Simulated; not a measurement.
# CH7BSSi: a short trajectory

Aim: follow CH7BSSi for 20 steps at constant energy (500 K) and see how far bonds stretch and how energy moves between motion and potential.

Computed with an electronic-structure code, Gaussian basis. Level: revPBE/6-31G* with D3(BJ) dispersion.

## 1. The geometry

The geometry comes from an earlier relaxation with PBE0-D4 in a triple-zeta def2 set; it is a stationary point, not always the lowest conformer.

SMILES `CB[SiH2]S`, 11 atoms, charge 0, spin multiplicity 1.

Atoms are counted from 1 here; the program's logs count them from 0.

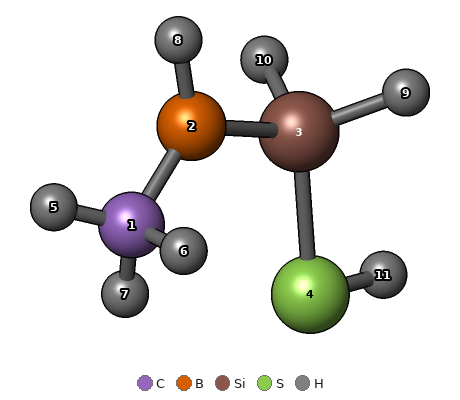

The structure; carbon purple, boron orange, silicon brown, sulfur green, hydrogen grey; atoms are numbered from 1 in the order of the file.

## 2. The run

Input file in.yaml:

```yaml
crystal:
  periodic: [false, false, false]
  atoms:
    - {symbol: C, position_ang: [-1.125893, 1.336249, -0.420210]}
    - {symbol: B, position_ang: [0.367053, 0.946174, -0.303603]}
    - {symbol: Si, position_ang: [1.023906, -0.880452, 0.239910]}
    - {symbol: S, position_ang: [-0.677532, -2.153324, 0.558671]}
    - {symbol: H, position_ang: [-1.331999, 2.144847, -1.124859]}
    - {symbol: H, position_ang: [-1.350356, 1.752494, 0.579373]}
    - {symbol: H, position_ang: [-1.828158, 0.513865, -0.567731]}
    - {symbol: H, position_ang: [1.208174, 1.784809, -0.482294]}
    - {symbol: H, position_ang: [1.850193, -0.804650, 1.479629]}
    - {symbol: H, position_ang: [1.902265, -1.448556, -0.824451]}
    - {symbol: H, position_ang: [0.027748, -3.248457, 0.886163]}
basis:
  gaussian: {orbitals: "6-31G*"}
hamiltonian: {xc: {name: revPBE}, dispersion: d3bj}
md: {timestep: 1 fs, n_steps: 20, ensemble: nve, temperature: 500, initial_velocities: maxwell_boltzmann, seed: 123}
```

Launch:

```sh
$ dft run in.yaml --threads 2 --pin off --events-out ev --progress --plain --max-ram 4352MiB
```

Standard output (excerpt; [...] marks lines left out):

```text
Functional definition: revPBE
  name "revPBE"
  cite "Zhang & Yang, Phys. Rev. Lett. 80, 890 (1998) doi:10.1103/PhysRevLett.80.890"
  cite "Perdew, Burke & Ernzerhof, Phys. Rev. Lett. 77, 3865 (1996) doi:10.1103/PhysRevLett.77.3865"
[...]
1040 factors; their error is unknown
[...]
mean field -20535.24804421 eV, -754.6564463337 hartree, gradient 7.0e-5 eV, S^2 0.000000; 0 other end points of the search recorded, 0 dependent functions left out
[...]
reference -20535.24808636 eV, -754.6564478826 hartree; 24, 24 occupied and 58, 58 virtual orbitals, 1040 factors
md step     0: t =     0.00 fs  T =   500.0 K  F+E_penalty+E_count = -20535.83621820 eV  E_kin = 0.581670 eV  conserved = -20535.25454821 eV  (26 SCF iters)
[...]
md step     5: t =     5.00 fs  T =   264.5 K  F+E_penalty+E_count = -20535.55690484 eV  E_kin = 0.307700 eV  conserved = -20535.24920466 eV  (27 SCF iters, 3 dispersion substeps)
[...]
md step    10: t =    10.00 fs  T =   224.7 K  F+E_penalty+E_count = -20535.50916174 eV  E_kin = 0.261349 eV  conserved = -20535.24781301 eV  (28 SCF iters, 3 dispersion substeps)
[...]
md step    15: t =    15.00 fs  T =   305.4 K  F+E_penalty+E_count = -20535.60454631 eV  E_kin = 0.355336 eV  conserved = -20535.24921012 eV  (29 SCF iters, 3 dispersion substeps)
[...]
md step    19: t =    19.00 fs  T =   217.7 K  F+E_penalty+E_count = -20535.50180996 eV  E_kin = 0.253248 eV  conserved = -20535.24856165 eV  (29 SCF iters, 3 dispersion substeps)
[...]
md step    20: t =    20.00 fs  T =   200.8 K  F+E_penalty+E_count = -20535.48131497 eV  E_kin = 0.233625 eV  conserved = -20535.24769030 eV  (28 SCF iters, 3 dispersion substeps)
Total energy: -20535.48135750 eV, -754.6650204388 hartree
Atom 0 at    -1.127258     1.367422    -0.440209 Å, force    -0.322507    -0.140876    -0.928338 eV/Å
Atom 1 at     0.411682     0.955382    -0.334547 Å, force    -1.009494     1.878790    -0.588783 eV/Å
Atom 2 at     1.050450    -0.852819     0.243062 Å, force    -0.707233    -0.496483     0.329193 eV/Å
Atom 3 at    -0.708523    -2.203306     0.579261 Å, force     0.874750    -0.151686    -0.343258 eV/Å
Atom 4 at    -1.592843     2.133480    -1.133957 Å, force     1.113815    -0.473268    -0.007316 eV/Å
Atom 5 at    -1.164253     1.943989     0.475268 Å, force    -0.046549     0.497248     1.295743 eV/Å
Atom 6 at    -1.905670     0.608411    -0.355064 Å, force    -0.048215    -0.614436     0.129909 eV/Å
Atom 7 at     1.089675     2.000450    -0.437308 Å, force     0.158196    -1.004258     0.026856 eV/Å
Atom 8 at     1.813364    -0.767771     1.512717 Å, force     0.186163     0.118300     0.373003 eV/Å
Atom 9 at     2.000552    -1.502570    -0.687597 Å, force     0.164697    -0.158232    -0.428231 eV/Å
Atom 10 at     0.020826    -3.372062     0.399203 Å, force    -0.363623     0.544901     0.141223 eV/Å
Dipole moment:     0.127290     0.189449    -0.097403 e Å
```

Wall time 28 s (2 threads of Arm Neoverse V2, shared host).

## 3. Frames and traces

Step by step, with energies from the first frame:

```
time (fs)  T (K)  potential (meV)  conserved (meV)  C1–H6 (Å)
      0.0    500              0.0             0.00      1.106
      1.0    457             52.9             3.07      1.139
      2.0    379            147.7             7.41      1.168
      3.0    317            221.0             8.26      1.184
      4.0    285            257.1             6.60      1.185
      5.0    264            279.3             5.34      1.171
      6.0    240            308.1             5.15      1.145
      7.0    207            347.1             6.03      1.113
      8.0    179            381.1             8.08      1.086
      9.0    182            379.0             9.16      1.071
     10.0    225            327.1             6.73      1.075
     11.0    280            260.1             3.80      1.096
     12.0    313            221.0             4.04      1.126
     13.0    323            210.8             5.18      1.156
     14.0    320            214.9             5.17      1.178
     15.0    305            231.7             5.34      1.188
     16.0    283            258.4             5.98      1.183
     17.0    259            286.0             6.22      1.165
     18.0    238            310.6             5.95      1.138
     19.0    218            334.4             5.99      1.107
     20.0    201            354.9             6.86      1.083
```

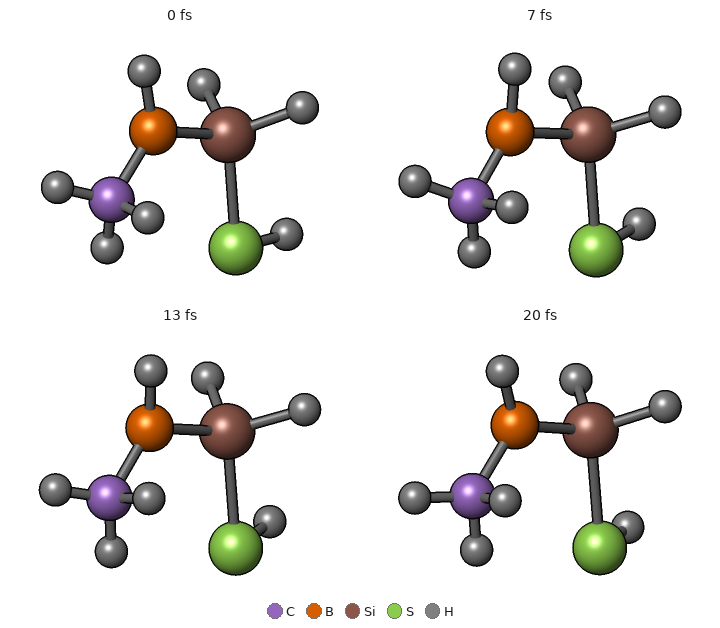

Four frames; sticks are those of the first frame.

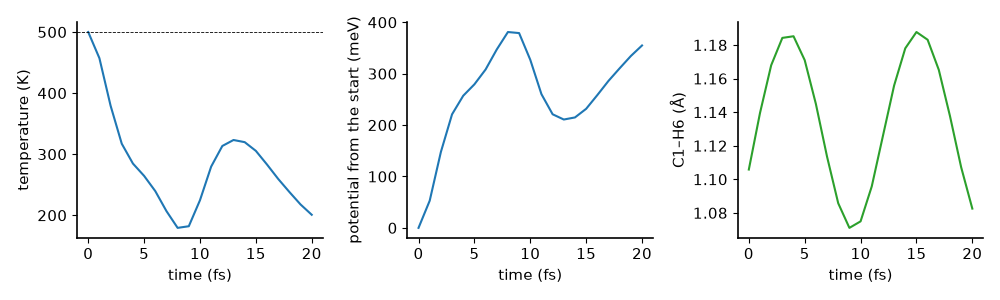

Temperature (the set value dashed), potential energy and the bond that swings most.

Positions (Å) and forces (eV/Å) at 20.0 fs:

```xyz
11

C    -1.127    1.367   -0.440   -0.323   -0.141   -0.928
B     0.412    0.955   -0.335   -1.009    1.879   -0.589
Si    1.050   -0.853    0.243   -0.707   -0.496    0.329
S    -0.709   -2.203    0.579    0.875   -0.152   -0.343
H    -1.593    2.133   -1.134    1.114   -0.473   -0.007
H    -1.164    1.944    0.475   -0.047    0.497    1.296
H    -1.906    0.608   -0.355   -0.048   -0.614    0.130
H     1.090    2.000   -0.437    0.158   -1.004    0.027
H     1.813   -0.768    1.513    0.186    0.118    0.373
H     2.001   -1.503   -0.688    0.165   -0.158   -0.428
H     0.021   -3.372    0.399   -0.364    0.545    0.141
```

## 4. What came out

| quantity | value |
| --- | --- |
| length | 20 steps of 1.0 fs |
| temperature, first and last frame | 500, 201 K |
| temperature, second half | mean 270 K, from 201 to 323 K |
| swing of the potential | 381 meV |
| largest change of the conserved energy | 9.16 meV |
| range of C1–H6 | 1.071 to 1.188 Å |

In words: The temperature starts at 500 K and ranges from 179 to 500 K; in so small a system it swings widely. The conserved energy moves by 9.16 meV, 2.4 % of the potential's swing, so the step is short enough for this stretch. C1–H6 swings most, by 0.12 Å; no bond breaks. A run of 20 fs gives no averages.
